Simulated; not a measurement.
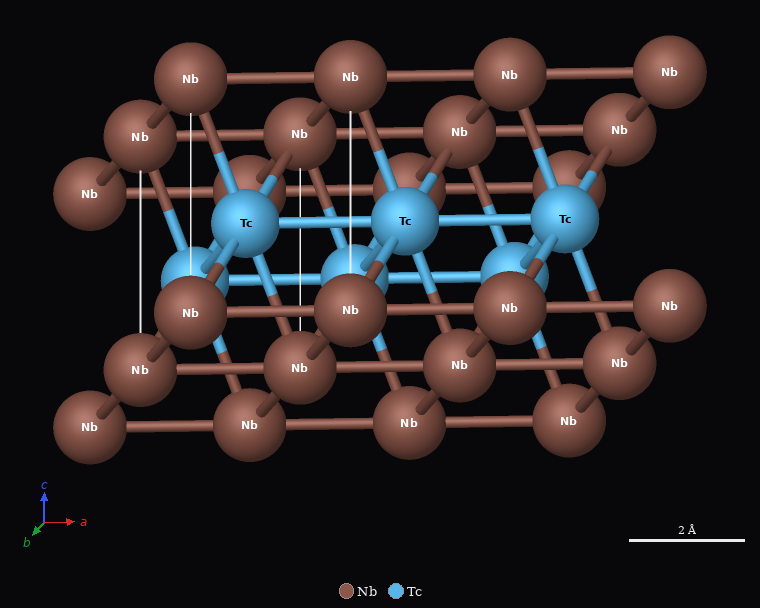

The structure (ball-and-stick view of the cell of the calculation, repeated 3 × 2 × 1, seen at an oblique angle). Near neighbours in the crystal (not all of them lie inside the picture): Nb has 4 Nb at 2.80 Å and 4 Tc at 2.72 Å; Tc has 4 Nb at 2.72 Å and 4 Tc at 2.80 Å.

Single-point calculation of NbTc

The run: single-point calculation of NbTc (Cmmm, 2 atoms in the cell). Method and program: DFT PBEsol, scalar-relativistic, plane waves, PAW, no spin polarisation.

The structure derives from a Materials Project entry.

### The input
```yaml
crystal:
  lattice:
    - [1.59333254, -2.2983910821, 0.0]
    - [1.59333254, 2.2983910821, 0.0]
    - [0.0, 0.0, 4.4144726271]
  atoms:
    - { symbol: Nb, position: [0.0, 0.0, 0.0] }
    - { symbol: Tc, position: [0.5, 0.5, 0.5] }
basis:
  ecutwfc: 600
  fft_grid_basis: typed
kpoints:
  mp_grid: { grid: [12, 12, 8] }
hamiltonian:
  xc: pbesol
  pseudopotentials: { kind: paw }
scf:
  occupations: { method: gaussian, width: 0.05 }
output:
  forces: true
  stress: true
  eigenvalues: true
  bader: true
  write_density: true
  volumetric_format: npy
```

Command:
```bash
dft run input.yaml --threads 1 --pin off --max-ram 2560MiB --backend cpu --events-out ev --progress --plain --runs-dir out
```

### Output
```
Engine: dft, aarch64-unknown-linux-gnu
Pseudopotentials: kind: paw
Pseudopotential: Nb, paw, valence charge 13, recommended cutoff 420 eV (normal), Nb.paw
Pseudopotential: Tc, paw, valence charge 15, recommended cutoff 500 eV (normal), Tc.paw
Functional definition: PBEsol
  exchange = pbesol_x
  correlation = pbesol_c
Crystal: 2 atoms, lattice volume = 32.332 Å³
Basis set: ecut = 600 eV, 1099 PW (Γ), exchange–correlation on 48×48×72 points (8 copies of the dense FFT grid, shifted against one another)
Bands: 18, of which v1, the nominal top of the filled ones, is band 14 counted from 1 (13 counted from 0)
Symmetry: 8 space group operations
Space group: Cmmm (ITA 65), of the structure as read, at distance tolerance 3.2e-5 Å
k-points: 215 of 1152
Non-local potential: Nb, projectors of the file, l = 0: 3, l = 1: 2, l = 2: 2, l = 3: 1
Non-local potential: Tc, projectors of the file, l = 0: 3, l = 1: 3, l = 2: 2, l = 3: 2
PAW form: soft (Blöchl's): semilocal exchange-correlation on the pseudo side does not see the compensation charge
PAW frozen core: Nb, regenerated for the run's functional, and the local potential with it (the file was generated under x = pbe(κ = 0.804, μ = 0.2195149727645171), c = pbe(β = 0.06672455060314922))
PAW frozen core: Tc, regenerated for the run's functional, and the local potential with it (the file was generated under x = pbe(κ = 0.804, μ = 0.2195149727645171), c = pbe(β = 0.06672455060314922))
PAW one-centre angular grid: Nb, 590 points (default); XC on 64 Gauss nodes
PAW one-centre angular grid: Tc, 590 points (default); XC on 64 Gauss nodes
Initial density: superposition of atomic densities (chi_scale 0.1, normalization cell, long waves kept (reshape's long-wave potential 0.00 eV rms))
Initial wavefunctions: pseudopotential atomic-orbital guess
Functional: x = pbesol(κ = 0.804, μ = 0.12345679012345678), c = pbesol(β = 0.046)
SCF iter   1: F=—  HF=-9834.232371 eV  |F-HF|=—  |Δ(HF+E_count)|=         —  Δρ=8.10e-2  dr2=2.68e0  ethr=3.10e-3  ⟨swp⟩=5.2  Hψ=16058  notcnv=0
preconditioner: auto → none  [metal: Δε(μ)=0.026 eV  Ē_g=5.022 eV  σ=0.050 eV  W_gap=0.28  n_scr=6 (ndim 8)  ℏωp=22.6 eV  f_vac=0.000  D(μ)=1.12/eV (n_scr^D=6)  sad-step TF]
SCF iter   2: F=—  HF=-9833.705590 eV  |F-HF|=—  |Δ(HF+E_count)|=   5.27e-1  Δρ=5.16e-2  dr2=1.45e0  ethr=3.10e-3  ⟨swp⟩=2.6  Hψ=8169  notcnv=0  defer=35
SCF iter   3: F=—  HF=-9833.392172 eV  |F-HF|=—  |Δ(HF+E_count)|=   3.13e-1  Δρ=8.18e-3  dr2=1.95e-2  ethr=3.10e-3  ⟨swp⟩=2.4  Hψ=6461  notcnv=0  defer=35
SCF iter   4: F=—  HF=-9833.390981 eV  |F-HF|=—  |Δ(HF+E_count)|=   1.19e-3  Δρ=2.70e-3  dr2=5.34e-3  ethr=6.95e-5  ⟨swp⟩=2.7  Hψ=7790  notcnv=0  defer=36
SCF iter   5: F=—  HF=-9833.390253 eV  |F-HF|=—  |Δ(HF+E_count)|=   7.29e-4  Δρ=8.61e-4  dr2=4.31e-4  ethr=1.91e-5  ⟨swp⟩=2.1  Hψ=5087  notcnv=0  defer=36
SCF iter   6: F=—  HF=-9833.390210 eV  |F-HF|=—  |Δ(HF+E_count)|=   4.24e-5  Δρ=2.23e-4  dr2=2.82e-5  ethr=1.54e-6  ⟨swp⟩=1.3  Hψ=3984  notcnv=0  defer=36
SCF iter   7: F=—  HF=-9833.390207 eV  |F-HF|=—  |Δ(HF+E_count)|=   3.27e-6  Δρ=3.95e-5  dr2=6.54e-7  ethr=1.01e-7  ⟨swp⟩=1.6  Hψ=4012  notcnv=0  defer=36
SCF iter   8: F=-9833.390207 eV  HF=-9833.390207 eV  |F-HF|=4.64e-9  |Δ(HF+E_count)|=   1.50e-8  Δρ=4.11e-6  dr2=6.21e-9  ethr=3.57e-10  ⟨swp⟩=5.8  Hψ=15359  notcnv=0
SCF 1 converged in 8 iterations: F = -9833.390207 eV  dr2 = 6.21e-9
  greatest PAW one-centre occupation: 0.998 electrons in one spin orbital (limit 2), on the Nb atom at site 0 (counted from 0), in its partial waves of l = 0
SCF converged after 8 iterations
Free energy (F): -9833.390207 eV
Harris-Foulkes:  -9833.390207 eV  (|F-HF|=4.64e-9)
Internal energy: -9833.388069 eV  (E = F + TS)
E sigma→0 (E₀):  -9833.389138 eV
Entropy (-TS):   -0.002137 eV (-1.069 meV/atom)
Fermi energy:    20.021990 eV
--- Per-component energies (eV) ---
  E_band       = -132.058590
  E_kinetic    = 1016.998263
  E_local      = -1938.852300  (includes V_loc(G=0)·N_el)
  E_nonlocal   = 409.254348
  E_hartree    = 558.673669
  E_xc         = -412.103667
  E_vxc        = -506.170923  (∫ρ·V_xc dr)
  E_paw        = -6237.205449  (= ΣΔE_a)
  E_vpaw       = -230.634544  (= ΣTr[D̂ρ^β])
  E_aug_tail   = -0.000002  (compensation charges beyond the density's cutoff)
  E_ewald      = -3230.568485
  E_core_change = 0.415553  (= ΣΔE_core)
  E_smearing   = -0.002137  (= −TS)
  E_closure    = 0.000000  (closes the sum)
  Σ components = -9833.390207   (vs F -9833.390207, Δ=0.00e0)
--- Forces (eV/Å), atoms counted from 1 ---
  atom   1  Nb     0.00000000     0.00000000     0.00000000
  atom   2  Tc    -0.00000000     0.00000000     0.00000000
  max |Σ_I F_I| component: 5.92e-30 eV/Å
--- Stress (GPa, compression-positive) ---
       -8.089706       0.000000       0.000000
        0.000000      -6.204369       0.000000
        0.000000       0.000000      -8.615033
  P = ⅓ Tr σ = -7.6364 GPa (-76.364 kbar)
--- Band table (eV; the first three rows and the last of 215) ---
  k-point 0: bands = ["-46.8537", "-34.6753", "-18.9571", "-18.6920", "-18.5360", "-10.7899", "-10.2123", "-9.9793", "13.0597", "15.0246", "16.8839", "18.4483", "18.7628", "19.4429", "20.7466", "20.9633", "22.0932", "22.7996"]
  k-point 1: bands = ["-46.8536", "-34.6760", "-18.9503", "-18.6915", "-18.5360", "-10.8046", "-10.2144", "-9.9792", "13.2351", "15.0952", "16.9374", "18.6011", "18.7907", "19.3501", "20.6839", "20.7273", "21.7598", "22.7173"]
  k-point 2: bands = ["-46.8534", "-34.6778", "-18.9338", "-18.6903", "-18.5359", "-10.8401", "-10.2194", "-9.9791", "13.7259", "15.2674", "17.0843", "18.8314", "19.0371", "19.1105", "19.9946", "20.6816", "21.0311", "22.5023"]
  k-point 214: bands = ["-46.7444", "-34.4066", "-19.2095", "-18.9543", "-18.7981", "-11.3950", "-10.7727", "-10.6127", "15.8657", "16.3905", "16.7144", "17.1970", "18.7540", "19.5703", "20.3367", "21.5230", "22.5642", "25.9121"]
--- Bader charges: 2 sites ---
  site symbol  charge [e]  shift [e]
     0     Nb      0.5768     0.0002
     1     Tc     -0.5768     0.0002
  estimated error of the sums over rays = 3.4e-4 e
```

### Summary

```tsv
quantity	value
outcome	converged
space group (tolerance 0.01 Å)	Cmmm (65)
electrons treated	28
free energy	−9833.3902 eV
Fermi energy	20.022 eV
gap on the k-point mesh	none (metallic)
pressure	−7.64 GPa
largest force (length of the vector)	under 0.001 eV/Å
hardware	1 thread of Arm Neoverse V1, 112 GiB of memory available, shared host
wall time	24 s
peak memory	0.43 GiB
```

### Notes

The cell is under a tension of 7.6 GPa at this level, so it is not at its equilibrium volume.
